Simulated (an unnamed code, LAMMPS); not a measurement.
**Glassy 79SiO2-12Al2O3-4SrO-4ZnO (mol %) (76 atoms): a short ab initio trajectory**

Wanted: a short trajectory of glassy 79SiO2-12Al2O3-4SrO-4ZnO (mol %) (76 atoms) with its pair distributions.

Method: Kohn-Sham DFT, PBE, PAW (set soft_2), plane waves, in the unnamed code.

## 1. The structure

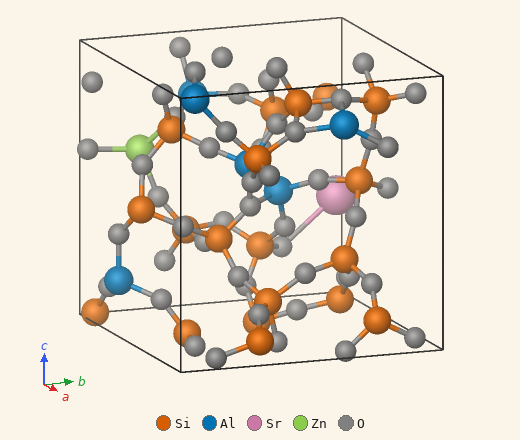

The starting structure, seen slightly off an axis (silicon orange, aluminium blue, strontium pink, zinc green, oxygen grey). Bonds to atoms that aren't drawn are left out. Some periodic images of atoms are drawn too.

The cell holds 76 atoms: 19 Si, 6 Al, 1 Sr, 1 Zn and 49 O. Its edges and angles: a = 10.213 Å, b = 10.213 Å, c = 10.213 Å, α = 90.0°, β = 90.0°, γ = 90.0°. 76 atoms (19 Si, 6 Al, 1 Sr, 1 Zn, 49 O) placed at random at 2.51 g/cm³, melted at 4000 K for 10 ps at fixed volume with the Morse and Coulomb pair potential with partial charges (Pedone, Malavasi, Menziani, Cormack and Segre, J. Phys. Chem. B 110, 11780 (2006)). Quenched from 4000 K to 300 K at 10 K/ps and fixed volume, held 10 ps at zero pressure.

What the set-up can't give: The quench rate of 10 K/ps is orders of magnitude faster than experiment, which tends to freeze in extra defects. The network of bonds at the start is that of the classical potential that made the cell. Only the Γ point is sampled, in a cell whose shortest periodic width is 10 Å.

## 2. Single point at the start

The forces at the start show how far the geometry lies from a minimum of this functional.

Input file input.yaml:

```yaml
crystal:
  lattice:
    - [10.2128, 0.0, 0.0]
    - [0.0, 10.2128, 0.0]
    - [0.0, 0.0, 10.2128]
  atoms:
    - { symbol: Si, position: [0.96169, 0.76418, 0.11861] }
    - { symbol: Si, position: [0.1473, 0.34885, 0.31125] }
    - { symbol: Si, position: [0.59166, 0.83713, 0.54494] }
    - { symbol: Si, position: [0.07868, 0.91194, 0.73512] }
    [... 66 atom lines left out ...]
    - { symbol: O, position: [0.57057, 0.53208, 0.77157] }
    - { symbol: O, position: [0.40989, 0.15386, 0.12823] }
    - { symbol: O, position: [0.47888, 0.21051, 0.40401] }
    - { symbol: O, position: [0.6342, 0.86818, 0.70161] }
    - { symbol: O, position: [0.30501, 0.60362, 0.87136] }
    - { symbol: O, position: [0.06021, 0.00793, 0.61424] }
kpoints:
  mp_grid: { grid: [1, 1, 1] }
hamiltonian:
  xc: pbe
scf:
  occupations: { method: fermi_dirac, width: 0.05 }
output:
  forces: true
```

Run with:

```
> dft run input.yaml --threads 4 --pin off --max-ram 8192MiB --backend cpu --events-out ev --progress --plain --runs-dir out
```

The job ended after 6.1 s (4 threads of Arm Neoverse V2, shared host; peak memory 1.2 GiB; 23 s of CPU time).

Read from the output:

```
free energy            : -50052.3554 eV
free energy per atom   : -658.5836 eV/atom
SCF cycles             : 9
r.m.s. force component : 1.232 eV/Å
longest force          : 4.555 eV/Å
Fermi energy           : 4.662 eV
```

The r.m.s. force component of 1.2 eV/Å sets the starting point.

Neighbours are counted within 2.12 Å (O-Si), 2.19 Å (O-Al), 3.05 Å (O-Sr), 2.50 Å (O-Zn).

Length of the force by element and coordination:

```
element  coordination  atoms  mean length of the force (eV/Å)  spread  least   most
     Al           all      6                             1.94   0.902  0.823   3.59
      O           all     49                             1.76   0.873  0.547   4.06
      O             2     39                             1.71   0.853  0.547   4.06
      O             3     10                             1.94   0.929  0.816   4.06
     Si           all     19                             2.43   0.954  0.889   4.55
     Sr           all      1                            0.371       0  0.371  0.371
     Zn           all      1                            0.335       0  0.335  0.335
```

## 3. Dynamics at 400 K

A Nosé–Hoover thermostat steers the temperature while disturbing the dynamics little. The time step is 1.0 fs.

input.yaml, as its differences from that of step 2:

```diff
@@ -15 +15,8 @@
   forces: true
+md:
+  timestep: 1.0
+  n_steps: 400
+  ensemble: nvt_nose_hoover
+  temperature: 400
+  initial_velocities: maxwell_boltzmann
+  seed: 3958
```

Run time: 22 min. Hardware: 4 threads; peak memory 1.3 GiB; 86 min of CPU time.

The program notes that it switched symmetry off.

Rows from the run:

```csv
time (fs),T (K),potential (meV/atom),conserved (meV/atom)
0.0,400,0.0,0.00
27.0,478,-11.1,-0.05
53.0,498,-16.2,-0.07
80.0,437,-12.2,-0.06
107.0,387,-9.4,-0.06
133.0,384,-11.5,-0.06
160.0,397,-14.9,-0.07
187.0,454,-23.6,-0.11
213.0,401,-18.1,-0.08
240.0,378,-16.2,-0.10
267.0,389,-17.9,-0.07
293.0,415,-21.6,-0.11
320.0,391,-18.7,-0.08
347.0,421,-22.4,-0.08
373.0,366,-15.7,-0.06
400.0,375,-17.2,-0.09
```

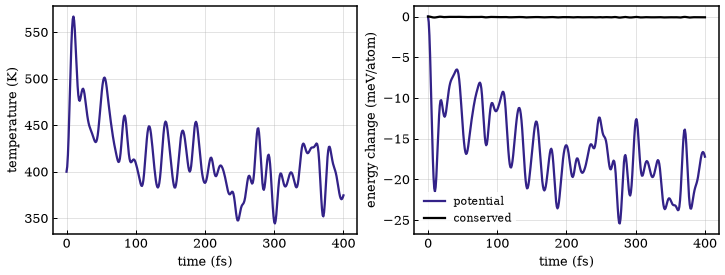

Temperature and energies against time.

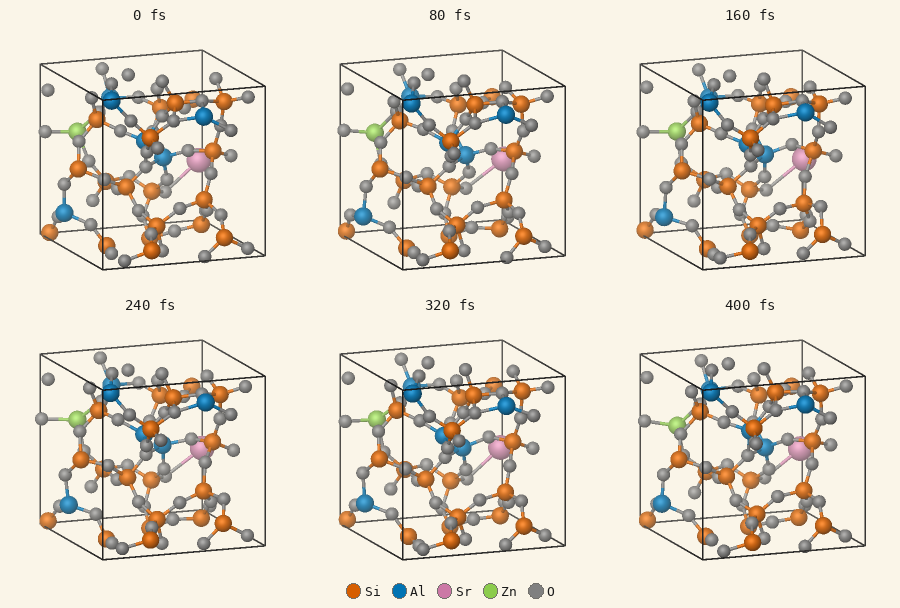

6 frames of the run. Bonds to atoms that aren't drawn are left out.

Mean square displacement from the first frame to the last: Si 0.026 Å², Al 0.050 Å², Sr 0.019 Å², Zn 0.10 Å², O 0.065 Å².

The mean square displacement by time lag:

```csv
time lag (fs),Al (Å²),O (Å²),Si (Å²),Sr (Å²),Zn (Å²)
25,0.0156,0.0249,0.0117,0.00542,0.00606
50,0.0312,0.0568,0.0212,0.0192,0.0191
75,0.0436,0.0760,0.0301,0.0366,0.0305
100,0.0524,0.0907,0.0365,0.0541,0.0391
125,0.0603,0.100,0.0399,0.0700,0.0441
150,0.0697,0.103,0.0401,0.0828,0.0440
175,0.0737,0.102,0.0395,0.0907,0.0450
200,0.0680,0.102,0.0399,0.0944,0.0486
```

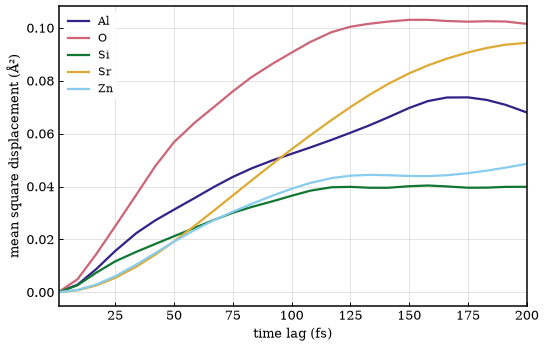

Mean square displacement against time lag.

Over the second half of 400 fs the temperature averages 395 K with swings of 23 K r.m.s. The conserved energy stays within 0.13 meV/atom. From first frame to last Zn has the largest mean square displacement, 0.10 Å² at the end; the farthest move is 0.51 Å. Over this window the atoms only vibrate about their places. The count of bonds goes from 109 in the first frame to 111 in the last, by one set of cutoffs: 0 pairs passed out of them and 2 came within. The run spans 0.40 ps, too short for its means to be equilibrium values.

## 4. Distances and neighbours late in the run

The g(r) is a mean over the second half; what follows it is taken at the last frame.

Bonds before and after, by the cutoffs listed below:

```
pair  bonds before  bonds after  mean before (Å)  mean after (Å)  spread before (Å)  spread after (Å)
O-Si            76           76            1.622           1.639              0.053             0.052
O-Al            25           25            1.784           1.791              0.118             0.095
O-Sr             4            5            2.695           2.652              0.108             0.126
O-Zn             4            5            2.009           2.115              0.097             0.168
```

Density 2.54 g/cm³, 14.02 Å³ an atom.

Mean of 14 frames. Pair distribution functions g(r), in bins of 0.2 Å:

| r (Å) | total | O-O | O-Si | O-Al | O-Sr | O-Zn | Si-Si |
| --- | --- | --- | --- | --- | --- | --- | --- |
| 1.50 | 0.76 | 0.00 | 2.37 | 0.00 | 0.00 | 0.00 | 0.00 |
| 1.70 | 4.08 | 0.00 | 10.41 | 7.11 | 0.00 | 0.00 | 0.00 |
| 1.90 | 0.46 | 0.00 | 0.05 | 3.56 | 0.00 | 4.80 | 0.00 |
| 2.10 | 0.11 | 0.00 | 0.00 | 0.52 | 0.00 | 3.52 | 0.00 |
| 2.30 | 0.03 | 0.03 | 0.00 | 0.02 | 0.34 | 0.46 | 0.00 |
| 2.50 | 0.73 | 1.64 | 0.00 | 0.00 | 2.55 | 0.20 | 0.00 |
| 2.70 | 1.80 | 4.12 | 0.03 | 0.03 | 1.98 | 0.44 | 0.09 |
| 2.90 | 1.00 | 1.77 | 0.16 | 0.22 | 1.28 | 0.37 | 1.29 |
| 3.10 | 0.96 | 0.80 | 0.34 | 0.38 | 0.38 | 0.25 | 3.95 |
| 3.30 | 0.87 | 0.61 | 0.76 | 1.04 | 0.46 | 0.58 | 1.32 |
| 3.50 | 0.82 | 0.59 | 1.21 | 0.97 | 0.54 | 0.45 | 0.19 |
| 3.70 | 0.89 | 0.53 | 1.42 | 1.36 | 0.67 | 0.27 | 0.39 |
| 3.90 | 1.05 | 0.68 | 1.48 | 1.62 | 1.47 | 0.97 | 0.45 |
| 4.10 | 1.23 | 0.61 | 2.07 | 1.82 | 0.84 | 1.73 | 0.93 |
| 4.30 | 1.18 | 0.81 | 1.61 | 1.85 | 0.50 | 2.17 | 0.75 |
| 4.50 | 1.02 | 1.01 | 0.89 | 1.35 | 0.91 | 1.44 | 1.14 |
| 4.70 | 0.96 | 1.22 | 0.73 | 0.37 | 1.54 | 0.59 | 1.12 |
| 4.90 | 1.06 | 1.44 | 0.68 | 0.48 | 1.11 | 0.54 | 1.44 |

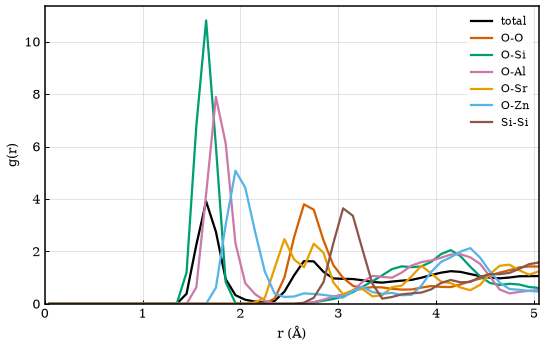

Pair distribution functions, lightly smoothed.

Bonds by pair of elements; cutoffs follow the first minimum of g(r), held within bounds set by covalent radii, and pairs that aren't listed don't count as bonded:

| pair A-B | cutoff (Å) | bonds | mean length (Å) | spread (Å) | shortest (Å) | B about A | A about B |
| --- | --- | --- | --- | --- | --- | --- | --- |
| O-Si | 2.12 | 76 | 1.64 | 0.052 | 1.55 | 1.55 | 4 |
| O-Al | 2.49 | 25 | 1.79 | 0.095 | 1.64 | 0.51 | 4.17 |
| O-Sr | 3.05 | 5 | 2.65 | 0.126 | 2.50 | 0.102 | 5 |
| O-Zn | 2.48 | 5 | 2.12 | 0.168 | 1.91 | 0.102 | 5 |

How many atoms have how many bonded neighbours:

```
element  mean   2   3   4  5
     Al  4.17   0   0   5  1
      O  2.27  36  13   0  0
     Si     4   0   0  19  0
     Sr     5   0   0   0  1
     Zn     5   0   0   0  1
```

Bond angles, per cent of each kind in bins of 5°:

```
angle (°)  O-Si-O  O-Al-O  Al-O-Si  Si-O-Si  O-Sr-O
    60–65     0.0     0.0      0.0      0.0    10.0
    65–70     0.0     0.0      0.0      0.0    10.0
    70–75     0.0     2.5      0.0      0.0    10.0
    75–80     0.0     0.0      0.0      0.0    20.0
    80–85     0.0     0.0      0.0      0.0     0.0
    85–90     0.9     7.5      0.0      0.0     0.0
    90–95     1.8     5.0      0.0      0.0    20.0
   95–100     6.1    15.0      7.1      0.0     0.0
  100–105    19.3    12.5      3.6      0.0     0.0
  105–110    24.6    12.5      0.0      0.0     0.0
  110–115    28.1    17.5      7.1      0.0     0.0
  115–120    14.9    12.5      0.0     11.1     0.0
  120–125     2.6     5.0     10.7      3.7     0.0
  125–130     1.8     2.5     10.7      7.4     0.0
  130–135     0.0     5.0     17.9      7.4    10.0
  135–140     0.0     0.0      3.6      7.4     0.0
  140–145     0.0     0.0     10.7     22.2     0.0
  145–150     0.0     0.0      7.1      3.7    10.0
  150–155     0.0     0.0      3.6     18.5    10.0
  155–160     0.0     0.0      7.1      3.7     0.0
  160–165     0.0     2.5      0.0      3.7     0.0
  165–170     0.0     0.0     10.7      7.4     0.0
  170–175     0.0     0.0      0.0      3.7     0.0
```

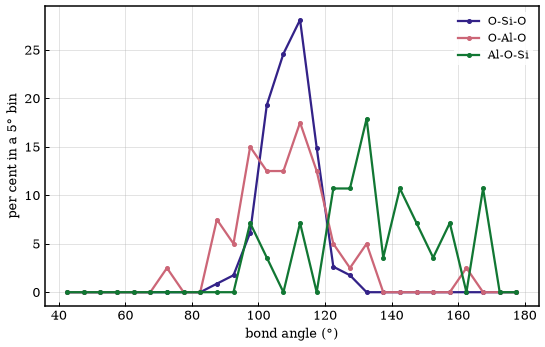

Distributions of the most common bond angles.

Bond angles (no mean is given where the spread exceeds 20°):

| angle | count | mean (°) | spread (°) |
| --- | --- | --- | --- |
| O-Si-O | 114 | 109 | 6.9 |
| O-Al-O | 40 | 108 | 15.2 |
| Al-O-Si | 28 | 135 | 19.3 |
| Si-O-Si | 27 | 143 | 15 |
| O-Sr-O | 10 | - | - |

Oxygen atoms by the number of network formers (Si, P, Ge, B, Al, As, Ga) bound to them:

```csv
network formers bound to O,O atoms,per cent
0,0,0
1,2,4.1
2,42,85.7
3,5,10.2
```

Network units: each former by its oxygen neighbours and how many of them bridge to another former:

```csv
former,O neighbours,bridging O,atoms
Si,4,3,2
Si,4,4,17
Al,4,4,5
Al,5,5,1
```

Bond length by coordination (bonds to H left out):

| element | coordination | atoms | mean bond length (Å) |
| --- | --- | --- | --- |
| Al | 4 | 5 | 1.78 |
| Al | 5 | 1 | 1.84 |
| O | 2 | 36 | 1.65 |
| O | 3 | 13 | 1.91 |

Rings of the network by King's shortest-path rule, up to 12 atoms, one path for each pair of neighbours; H, halogens, alkali and alkaline-earth atoms are left out, and the last column divides by all other atoms, bonded or not:

```
ring size (atoms)  rings  per network atom
                4      3              0.04
                6      4             0.053
                8      8             0.107
               10     24              0.32
               12     23             0.307
```

By these cutoffs 83 % of Al atoms have 4, 73 % of O atoms have 2, all Si atoms have 4 and all Sr atoms have 5 bonded neighbours. The O-Si-O angle averages 109° with a spread of 7°. Counting bonds to Si and Al alone, not to Zn, 86 % of the oxygens join two of these atoms and 4 % one; 10 % join three. The commonest Si unit has 4 oxygens, 4 of them shared with other formers (17 of 19 atoms). Rings of 10 atoms are the most common (39 % of those counted); sizes run from 4 to 12, where the search stops.

## 5. Single point at the last frame

The last frame is solved again with fuller output, to read the electronic structure of a thermally displaced geometry.

Input file input.yaml:

```yaml
crystal:
  lattice:
    - [10.2128, 0.0, 0.0]
    - [0.0, 10.2128, 0.0]
    - [0.0, 0.0, 10.2128]
  atoms:
    - { symbol: Si, position: [0.96771, 0.756, 0.13208] }
    - { symbol: Si, position: [0.15256, 0.34897, 0.31095] }
    - { symbol: Si, position: [0.58731, 0.83556, 0.54263] }
    - { symbol: Si, position: [0.07938, 0.90289, 0.75342] }
    [... 66 atom lines left out ...]
    - { symbol: O, position: [0.57387, 0.57437, 0.76622] }
    - { symbol: O, position: [0.37086, 0.15643, 0.11458] }
    - { symbol: O, position: [0.49533, 0.21319, 0.41977] }
    - { symbol: O, position: [0.64929, 0.86909, 0.68402] }
    - { symbol: O, position: [0.30637, 0.58291, 0.87225] }
    - { symbol: O, position: [0.06944, 0.00074, 0.62049] }
kpoints:
  mp_grid: { grid: [1, 1, 1] }
hamiltonian:
  xc: pbe
scf:
  occupations: { method: fermi_dirac, width: 0.05 }
output:
  forces: true
  stress: true
  populations: true
  dos:
    method: { smearing: { sigma: 0.15 } }
    de: 0.1
    projected: { site_lists: { Al: [Al], O: [O], Si: [Si], Sr: [Sr], Zn: [Zn] } }
  eigenvalues: true
  write_density: true
  write_potential: true
  volumetric_format: npy
  elf: true
```

It took 11 s on 4 threads; peak memory 1.3 GiB.

The program notes that the exchange-correlation potential is rough where the density is thin.

Read from the output:

```yaml
free_energy: -50053.6629 eV
free_energy_per_atom: -658.6008 eV/atom
scf_cycles: 9
pressure: 1.139 GPa
r_m_s_force_component: 0.9981 eV/Å
longest_force: 4.456 eV/Å
fermi_energy: 4.726 eV
spacing_of_highest_filled_and_lowest_empty_level: 3.995 eV
spilling_of_the_projection: 0.01229
```

Neighbours are counted within 2.12 Å (O-Si), 2.49 Å (O-Al), 3.05 Å (O-Sr), 2.48 Å (O-Zn), the cutoffs taken from the dynamics.

Length of the force by element and coordination:

```csv
element,coordination,atoms,mean length of the force (eV/Å),spread,least,most
Al,all,6,1.43,0.751,0.729,2.66
Al,4,5,1.56,0.760,0.729,2.66
Al,5,1,0.787,0,0.787,0.787
O,all,49,1.33,0.834,0.131,4.25
O,2,36,1.23,0.777,0.131,3.85
O,3,13,1.62,0.914,0.737,4.25
Si,all,19,1.99,0.877,0.815,4.46
Sr,all,1,0.346,0,0.346,0.346
Zn,all,1,0.140,0,0.140,0.140
```

(Continued in part 2 of 2.)

[Logs are printed without paths, hosts, clocks, repeated set-up lines and the standing remarks that a program may print on its own settings, such as how far it seeks lower states.]

[Hosts, paths, dates, database ids (printed as entryN), source tags and the programs' standing remarks are cut or masked in the printed files.]
